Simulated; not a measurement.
# Run report: SrGaSnH, field-gradient calculation

- system: SrGaSnH (P1, 4 atoms in the cell)
- method: DFT, LDA, PAW with the program's default frozen-core files, scalar-relativistic, no spin polarisation

The structure derives from an entry of the Crystallography Open Database. It belongs to a series of runs on one base structure; here: equal xy, yz and zx shear strains of +1 %, PAW files. Figures and captions count atoms from 1; the log counts them from 0 in places.

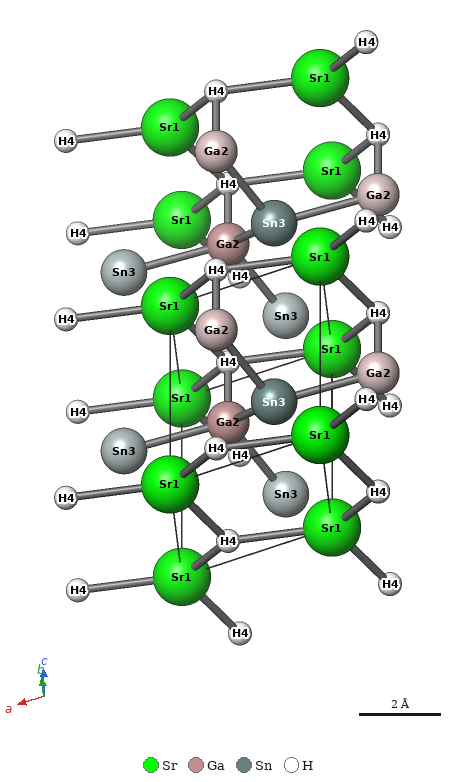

*The structure as given in the input (ball-and-stick view of the cell of the calculation, repeated 1 × 1 × 2, seen at an oblique angle; neighbours outside the cell are drawn fainter; atoms are numbered from 1 in the order of the input). An atom can appear more than once, as a periodic image.*

Near neighbours in the periodic cell (some may lie outside the picture): Sr has 3 H at 2.60 to 2.62 Å; Ga has 1 H at 1.74 Å and 3 Sn at 2.69 to 2.71 Å; Sn has 3 Ga at 2.69 to 2.71 Å; H has 1 Ga at 1.74 Å and 3 Sr at 2.60 to 2.62 Å.

Results in brief:

| quantity | value |
| --- | --- |
| outcome | converged |
| space group (tolerance 0.01 Å) | P1 (1) |
| electrons treated | 38 |
| free energy | −13048.4685 eV |
| Fermi energy | 8.260 eV |
| pressure | −3.96 GPa |
| field gradient V_zz (10²¹ V/m²) | Sr 2.64, Ga 3.10, Sn −10.66, H 0.37 |
| largest force (length of the vector) | 0.101 eV/Å |
| hardware | 1 thread of AMD EPYC (Zen 5), 32 GiB of memory available, shared host |
| wall time | 15 s |
| peak memory | 0.6 GiB |

Notes:

Warnings of the run: the field gradients leave out spin–orbit coupling.

The input:
```yaml
crystal:
  lattice:
    - [4.4829020427, 0.0224145102, 0.0224145102]
    - [-2.222039486, 3.8710997965, 0.0082042802]
    - [0.025956, 0.025956, 5.1912]
  atoms:
    - { symbol: Sr, position: [0.0, 0.0, 0.0] }
    - { symbol: Ga, position: [0.6666666667, 0.3333333333, 0.6006] }
    - { symbol: Sn, position: [0.3333333333, 0.6666666667, 0.4521] }
    - { symbol: H, position: [0.6666666667, 0.3333333333, 0.9366] }
kpoints:
  mp_grid: { grid: [7, 7, 5] }
scf:
  occupations: { method: fermi_dirac, width: 0.03 }
hamiltonian:
  xc: lda
  pseudopotentials: { kind: paw }
output:
  forces: true
  stress: true
  eigenvalues: true
  efg: { contact_densities: true }
  write_density: true
  write_potential: true
  elf: true
  volumetric_format: npy
```

Command:
```bash
dft run input.yaml --threads 1 --pin off --max-ram 4096MiB --backend cpu --events-out ev --progress --plain --runs-dir out
```

Output:
```
Sr, Sn: output.efg is read without spin–orbit coupling, which moves field gradients at and beside such atoms by some per cent and up to a factor of two; PAW files take it under magnetization.noncollinear and magnetization.spin_orbit
Engine: dft, x86_64-unknown-linux-gnu
Pseudopotentials: kind: paw
Pseudopotential: Sr, paw, valence charge 10, recommended cutoff 420 eV (normal), Sr.paw
Pseudopotential: Ga, paw, valence charge 13, recommended cutoff 420 eV (normal), Ga.paw
Pseudopotential: Sn, paw, valence charge 14, recommended cutoff 420 eV (normal), Sn.paw
Pseudopotential: H, paw, valence charge 1, recommended cutoff 420 eV (normal), H.paw
Functional definition: SPW92
  exchange = slater_x
  correlation = pw_c
Crystal: 4 atoms, lattice volume = 90.341 Å³
Basis set: ecut = 420 eV, 1783 PW (Γ)
Bands: 23, of which v1, the nominal top of the filled ones, is band 19 counted from 1 (18 counted from 0)
Symmetry: 1 space group operations
Space group: P1 (ITA 1), of the structure as read, at distance tolerance 4.5e-5 Å
k-points: 123 of 245 (time reversal used)
Non-local potential: Sr, projectors of the file, l = 0: 3, l = 1: 2, l = 2: 2
Non-local potential: Ga, projectors of the file, l = 0: 2, l = 1: 2, l = 2: 3, l = 3: 1
Non-local potential: Sn, projectors of the file, l = 0: 2, l = 1: 2, l = 2: 2, l = 3: 2
Non-local potential: H, projectors of the file, l = 0: 2, l = 1: 1
PAW form: soft (Blöchl's): semilocal exchange-correlation on the pseudo side does not see the compensation charge
PAW frozen core: Sr, regenerated for the run's functional, and the local potential with it (the file was generated under x = pbe(κ = 0.804, μ = 0.2195149727645171), c = pbe(β = 0.06672455060314922))
PAW frozen core: Ga, regenerated for the run's functional, and the local potential with it (the file was generated under x = pbe(κ = 0.804, μ = 0.2195149727645171), c = pbe(β = 0.06672455060314922))
PAW frozen core: Sn, regenerated for the run's functional, and the local potential with it (the file was generated under x = pbe(κ = 0.804, μ = 0.2195149727645171), c = pbe(β = 0.06672455060314922))
PAW one-centre angular grid: Sr, 110 points (default); XC on 64 Gauss nodes
PAW one-centre angular grid: Ga, 590 points (default); XC on 64 Gauss nodes
PAW one-centre angular grid: Sn, 590 points (default); XC on 64 Gauss nodes
PAW one-centre angular grid: H, 110 points (default); XC on 64 Gauss nodes
Initial density: superposition of atomic densities (neutral atoms: chi_scale 0, normalization atom), corrected by the library's trained network
Initial wavefunctions: pseudopotential atomic-orbital guess
Functional: x = slater, c = lda
SCF iter   1: F=—  HF=-13048.480515 eV  |F-HF|=—  |Δ(HF+E_count)|=         —  Δρ=7.32e-3  dr2=3.36e-2  ethr=1.77e-3  ⟨swp⟩=7.9  Hψ=16204  notcnv=0
preconditioner: auto → Resta (q_TF=auto, 2.362 Å⁻¹)  ε∞=3.0  [insulator: Δε(μ)=0.361 eV  Ē_g=16.520 eV  σ=0.030 eV  W_gap=1.00  n_scr=20 (ndim 8)  ℏωp=23.4 eV  f_vac=0.000  D(μ)=0.00/eV (n_scr^D=0)  ε∞_Penn≈3.0]
SCF iter   2: F=—  HF=-13048.470221 eV  |F-HF|=—  |Δ(HF+E_count)|=   1.03e-2  Δρ=3.34e-3  dr2=6.43e-3  ethr=8.85e-5  ⟨swp⟩=2.1  Hψ=4773  notcnv=0
SCF iter   3: F=—  HF=-13048.468598 eV  |F-HF|=—  |Δ(HF+E_count)|=   1.62e-3  Δρ=4.60e-4  dr2=1.93e-4  ethr=1.69e-5  ⟨swp⟩=2.0  Hψ=5466  notcnv=0
SCF iter   4: F=—  HF=-13048.468558 eV  |F-HF|=—  |Δ(HF+E_count)|=   4.02e-5  Δρ=2.21e-4  dr2=3.34e-5  ethr=5.07e-7  ⟨swp⟩=2.0  Hψ=5043  notcnv=0
SCF iter   5: F=—  HF=-13048.468546 eV  |F-HF|=—  |Δ(HF+E_count)|=   1.20e-5  Δρ=7.92e-5  dr2=4.62e-6  ethr=8.80e-8  ⟨swp⟩=2.0  Hψ=4018  notcnv=0
SCF iter   6: F=—  HF=-13048.468543 eV  |F-HF|=—  |Δ(HF+E_count)|=   3.05e-6  Δρ=2.20e-5  dr2=6.73e-7  ethr=1.22e-8  ⟨swp⟩=2.0  Hψ=4059  notcnv=0
SCF iter   7: F=-13048.468543 eV  HF=-13048.468543 eV  |F-HF|=9.32e-9  |Δ(HF+E_count)|=   2.01e-7  Δρ=7.28e-6  dr2=5.91e-8  ethr=2.63e-10  ⟨swp⟩=11.7  Hψ=24602  notcnv=0
SCF 1 converged in 7 iterations: F = -13048.468543 eV  dr2 = 5.91e-8
  Residual-converged pass: ⟨swp⟩=1.0  Hψ=3324  notcnv=0  max |occ|·‖R‖ = 7.1e-9 eV (tolerance 1.0e-8 eV)  dr2=5.91e-8  dr2_onsite=1.15e-8  max |Δocc| = 3.4e-13
  greatest PAW one-centre occupation: 0.994 electrons in one spin orbital (limit 2), on the Ga atom at site 1 (counted from 0), in its partial waves of l = 2
```

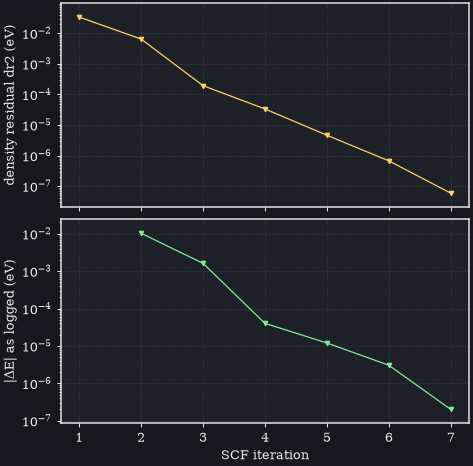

*Convergence of the self-consistent field: density residual dr2 and size of the energy change against the SCF iteration.*

The residual falls at every step.

```
SCF converged after 7 iterations
Free energy (F): -13048.468543 eV
Harris-Foulkes:  -13048.468543 eV  (|F-HF|=9.32e-9)
Internal energy: -13048.468522 eV  (E = F + TS)
E sigma→0 (E₀):  -13048.468532 eV
Entropy (-TS):   -0.000021 eV (-0.005 meV/atom)
Fermi energy:    8.260087 eV
--- Per-component energies (eV) ---
  E_band       = -272.055397
  E_kinetic    = 562.191258
  E_local      = -3940.016534  (includes V_loc(G=0)·N_el)
  E_nonlocal   = 604.138488
  E_hartree    = 1822.347877
  E_xc         = -627.781232
  E_vxc        = -330.068842  (∫ρ·V_xc dr)
  E_paw        = -8505.137874  (= ΣΔE_a)
  E_vpaw       = -812.998544  (= ΣTr[D̂ρ^β])
  E_aug_tail   = -0.001243  (compensation charges beyond the density's cutoff)
  E_ewald      = -2966.656776
  E_core_change = 2.447514  (= ΣΔE_core)
  E_smearing   = -0.000021  (= −TS)
  E_closure    = 0.000000  (closes the sum)
  Σ components = -13048.468543   (vs F -13048.468543, Δ=0.00e0)
--- Forces (eV/Å), atoms counted from 1 ---
  atom   1  Sr     0.00089413    -0.00555861    -0.04554690
  atom   2  Ga     0.00343566    -0.01714400     0.01816134
  atom   3  Sn     0.00718517     0.03577946     0.09412967
  atom   4  H     -0.01151579    -0.01307793    -0.06673901
  max |Σ_I F_I| component: 5.09e-6 eV/Å
--- Stress (GPa, compression-positive) ---
       -4.015042      -0.283418      -0.187308
       -0.283418      -4.210882      -0.287161
       -0.187308      -0.287161      -3.643771
  P = ⅓ Tr σ = -3.9566 GPa (-39.566 kbar)
--- PAW observables at the nuclei: V_zz in 10²¹ V/m², potentials from the cell's mean, atoms counted from 1 ---
  atom   1  Sr V_zz =    +2.638882   η = 0.1175   by run symmetry: allowed
            electrostatic potential = -5508.754489 V   contact ρ = 399265.369177 e/Å³
  atom   2  Ga V_zz =    +3.101500   η = 0.1255   by run symmetry: allowed
            electrostatic potential = -4131.364606 V   contact ρ = 186475.324106 e/Å³
  atom   3  Sn V_zz =   -10.659821   η = 0.0877   by run symmetry: allowed
            electrostatic potential = -8171.204534 V   contact ρ = 1231442.568232 e/Å³
  atom   4  H  V_zz =    +0.369105   η = 0.0082   by run symmetry: allowed
            electrostatic potential = -42.952802 V   contact ρ = 2.567164 e/Å³
--- Band table (eV; the first three rows and the last of 123) ---
  k-point 0: bands = ["-27.6663", "-12.8552", "-12.8544", "-12.7811", "-12.7797", "-12.7680", "-9.7630", "-9.6459", "-9.6438", "-7.0084", "-6.9482", "-6.9467", "-6.9189", "-6.9181", "-1.6903", "3.2596", "6.1411", "7.4788", "7.5684", "8.7434", "11.0128", "11.0663", "11.3349"]
  k-point 1: bands = ["-27.6662", "-12.8551", "-12.8542", "-12.7814", "-12.7801", "-12.7676", "-9.7743", "-9.6451", "-9.6430", "-7.0071", "-6.9486", "-6.9470", "-6.9189", "-6.9181", "-1.5380", "2.6930", "6.6627", "7.6371", "7.7262", "8.8757", "10.2843", "10.3271", "11.2418"]
  k-point 2: bands = ["-27.6660", "-12.8549", "-12.8540", "-12.7820", "-12.7807", "-12.7668", "-9.7924", "-9.6438", "-9.6417", "-7.0050", "-6.9491", "-6.9475", "-6.9189", "-6.9181", "-1.2390", "1.9186", "7.5483", "7.9963", "8.0838", "8.6060", "9.5885", "9.6264", "10.6759"]
  k-point 122: bands = ["-27.6612", "-12.8561", "-12.8485", "-12.7851", "-12.7802", "-12.7626", "-9.7543", "-9.7482", "-9.6790", "-6.9948", "-6.9571", "-6.9408", "-6.9201", "-6.9138", "-0.2900", "2.0236", "4.5493", "5.8265", "6.8874", "9.6763", "10.2110", "10.8887", "11.6368"]
```

File rho_z.tsv:
```
# z_ang	rho[e/angstrom^3]
# format = dft-planar-average/11
# lattice	4.482902043	0.022414510	0.022414510
# lattice	-2.222039486	3.871099796	0.008204280
# lattice	0.025956000	0.025956000	5.191200000
# sites	4
# site	38	0.000000000	0.000000000	0.000000000
# site	31	2.263510707	1.320898779	3.135512487
# site	50	0.024675731	2.599939409	2.359882544
# site	1	2.272231923	1.329619995	4.879755687
0.000000	4.168687e-1
0.144204	4.013158e-1
0.288407	3.728862e-1
0.432611	3.216225e-1
0.576814	2.528144e-1
0.721018	1.855823e-1
0.865222	1.364738e-1
1.009425	1.103901e-1
1.153629	1.039560e-1
1.297832	1.129075e-1
1.442036	1.366230e-1
1.586240	1.811621e-1
1.730443	2.594751e-1
1.874647	3.850163e-1
2.018850	5.536467e-1
2.163054	7.261240e-1
2.307258	8.376959e-1
2.451461	8.466941e-1
2.595665	7.868292e-1
2.739868	7.758435e-1
2.884072	9.247041e-1
3.028276	1.138243e0
3.172479	1.122913e0
3.316683	8.134597e-1
3.460887	4.708877e-1
3.605090	2.697046e-1
3.749294	1.817071e-1
3.893497	1.440799e-1
4.037701	1.308719e-1
4.181905	1.381634e-1
4.326108	1.685245e-1
4.470312	2.240529e-1
4.614515	2.982370e-1
4.758719	3.710625e-1
4.902923	4.162070e-1
5.047126	4.258969e-1
```

File v_z.tsv:
```
# z_ang	v_es[eV]	v_tot[eV]
# format = dft-planar-average/11
# xc	lda
# density_cutoff_ev	1680
# datasets	Sr=:simpson_from_first_knot:soft:shift=-1598758	Ga=:simpson_from_first_knot:soft:shift=-2981024	Sn=:simpson_from_first_knot:soft:shift=-1220914	H=:simpson_from_first_knot:soft
# lattice	4.482902043	0.022414510	0.022414510
# lattice	-2.222039486	3.871099796	0.008204280
# lattice	0.025956000	0.025956000	5.191200000
# sites	4
# site	38	0.000000000	0.000000000	0.000000000
# site	31	2.263510707	1.320898779	3.135512487
# site	50	0.024675731	2.599939409	2.359882544
# site	1	2.272231923	1.329619995	4.879755687
0.000000	-4.751383e0	-1.498936e1
0.144204	-3.706709e0	-1.372857e1
0.288407	-1.642510e0	-1.129517e1
0.432611	1.100413e0	-8.098852e0
0.576814	3.839188e0	-4.890498e0
0.721018	6.014181e0	-2.283502e0
0.865222	7.393462e0	-5.558429e-1
1.009425	8.139294e0	4.106123e-1
1.153629	8.476225e0	8.096647e-1
1.297832	8.386595e0	6.129174e-1
1.442036	7.816746e0	-2.346368e-1
1.586240	7.076392e0	-1.431820e0
1.730443	6.569738e0	-2.572960e0
1.874647	6.487795e0	-3.416908e0
2.018850	6.700960e0	-3.996828e0
2.163054	6.822232e0	-4.581928e0
2.307258	6.419579e0	-5.496997e0
2.451461	5.452423e0	-6.720818e0
2.595665	4.208175e0	-7.966034e0
2.739868	3.063980e0	-8.896916e0
2.884072	2.382500e0	-9.214617e0
3.028276	2.394196e0	-8.762205e0
3.172479	3.064467e0	-7.632243e0
3.316683	4.072148e0	-6.153865e0
3.460887	5.030657e0	-4.691297e0
3.605090	5.831688e0	-3.368459e0
3.749294	6.593726e0	-2.133715e0
3.893497	7.279141e0	-1.104689e0
4.037701	7.668179e0	-5.554628e-1
4.181905	7.527226e0	-7.396933e-1
4.326108	6.835126e0	-1.664176e0
4.470312	5.349472e0	-3.521038e0
4.614515	2.818404e0	-6.489209e0
4.758719	-2.695966e-1	-1.000368e1
4.902923	-2.985306e0	-1.305878e1
5.047126	-4.561120e0	-1.481693e1
```

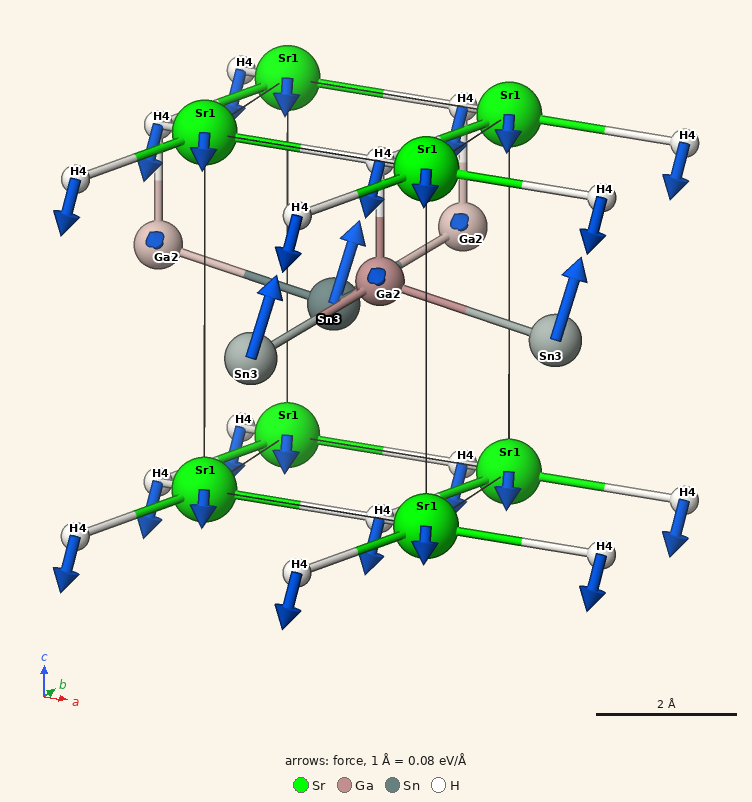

*Forces on the atoms as blue arrows (ball-and-stick view of the cell of the calculation, seen slightly off an axis; neighbours outside the cell are drawn fainter; atoms are numbered from 1 in the order of the input).*

The largest act on Sn3 (0.10 eV/Å); H4 (0.07 eV/Å); Sr1 (0.05 eV/Å). The geometry is not a stationary point of this energy.

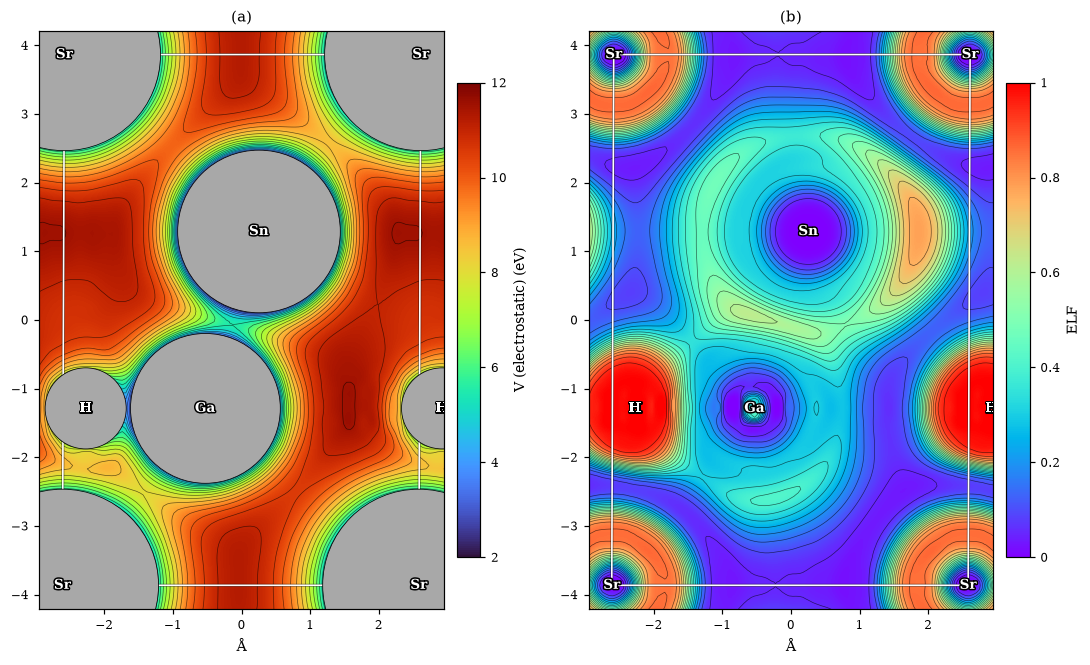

*(a) electrostatic potential energy of an electron; (b) ELF on the (110) plane of the conventional cell. Grey discs, where drawn, cover atomic cores.*

The section cuts through Sr, Ga, Sn and H sites. Ga–H (1.74 Å): the ELF climbs to about 1 towards the hydrogen, as it does in any bond to H. Sr–H (2.60 Å): the ELF climbs to about 1 towards the hydrogen. Ga–Sn (2.69 Å): the ELF is about 0.60 at the midpoint. The strong features right at Sr lie inside the PAW spheres (semicore, d or f shells) and say nothing about bonding. Outside the cores the potential energy rises away from the atoms and is highest about 1.3 Å from the nearest atoms; outside the discs it spans about 9 eV, and its zero is arbitrary. The fields are those of the smooth PAW valence density.

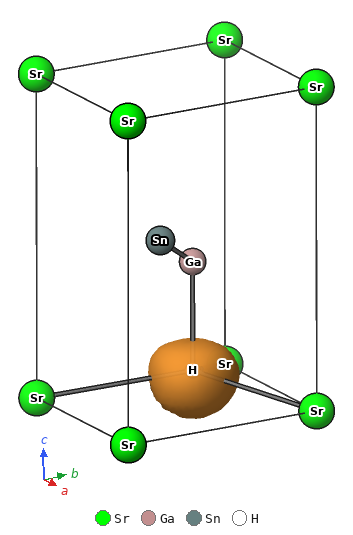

*Isosurface of the ELF at 0.9 (orange), seen slightly off an axis. Core shells and regions of very low density are left out. Sticks mark near contacts. The outline is the cell set on symmetry axes.*

Values along the shortest contacts: Ga–H (1.74 Å): the ELF climbs to about 1 towards the hydrogen. Sr–H (2.60 Å): the ELF climbs to about 1 towards the hydrogen.

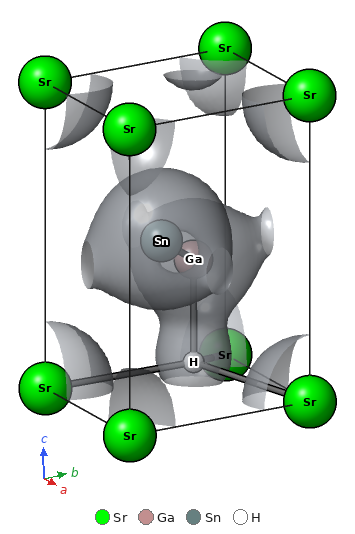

*Isosurface of the valence pseudo-density at 0.3 e/Å³ (grey), seen slightly off an axis. Sticks mark near contacts. The outline is the cell set on symmetry axes.*

At this value the density is joined into sheets; it holds about 80 % of the electrons treated as valence (semicore included). It is pinched off along the Sr–H (2.60 Å) contacts. On the grid the lowest density along these lines, outside the cores, is 0.51 e/Å³ (Ga–H, 1.74 Å), 0.12 e/Å³ (Sr–H, 2.60 Å) and 0.34 e/Å³ (Ga–Sn, 2.69 Å).
